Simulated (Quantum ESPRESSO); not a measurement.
# CrClO: crystal structure

CrClO in the orthorhombic space group Pmmn, a = 3.127 Å, b = 3.816 Å and c = 7.406 Å. This is the relaxed structure, by LDA in Quantum ESPRESSO.

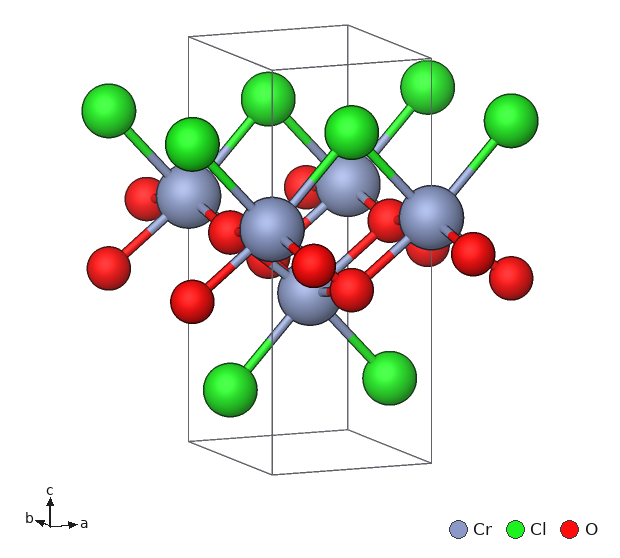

The frame is the conventional cell. Atoms beyond the cell are drawn where they complete the neighbours of those inside.

Each Cr has four O and two Cl neighbours, four at 1.94–1.98 Å and two at 2.28 Å. Each Cl is bound to two Cr. Each O is bound to four Cr. The bonds drawn link the atoms into layers; none run from one layer to the next.

With 2 formula units in a cell of 88.4 Å³ the density is 3.89 g/cm³.

Cost of the run (Quantum ESPRESSO's pw.x, cell relaxation, LDA, spin-polarised, CrClO, 6 atoms, k-mesh 6×6×4, cutoff 1278.9 eV): 36 min of wall time on 4 MPI ranks of Arm Neoverse V2, shared host.

[This study's Quantum ESPRESSO runs used version 7.5.]
